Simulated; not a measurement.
# Cu₃Sn seen along its three axes

Cu₃Sn (space group Pmmn, No. 59), a = 4.353 Å, b = 5.528 Å and c = 4.849 Å. Cell and atoms were relaxed with PBE.

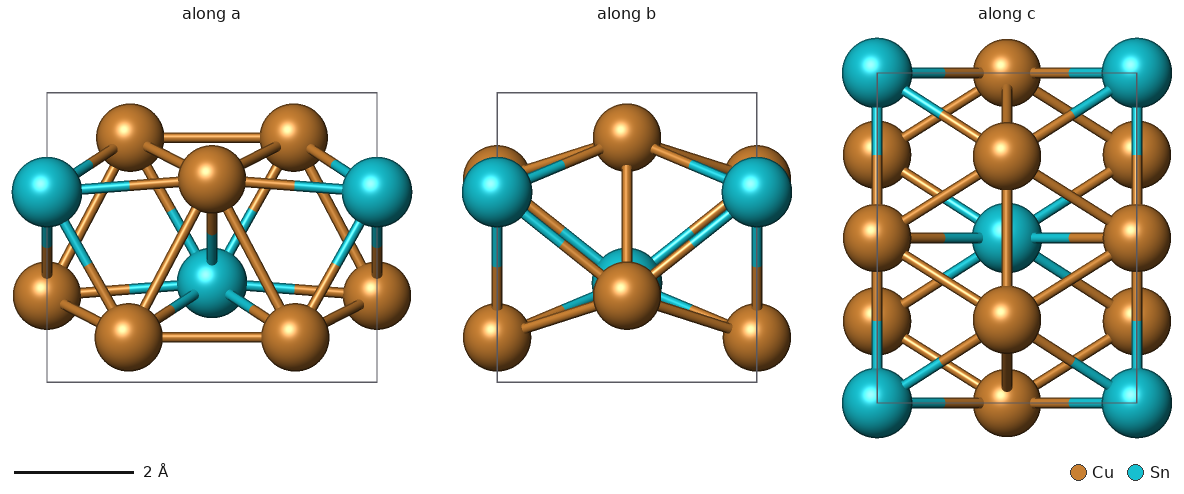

All three outlines are rectangles: b and c (5.53 by 4.85 Å) down a, a and c (4.35 by 4.85 Å) down b and a and b (4.35 by 5.53 Å) down c.

Atoms that lie behind one another merge in such a view: the 15 balls drawn show at 10 places down a, 9 places down b and 15 places down c.

Cost of the run (cell relaxation, PBE, Cu3Sn, 8 atoms, k-mesh 8×6×6, cutoff 420 eV): 61 s of wall time on 8 threads of Arm Neoverse V2, shared host.
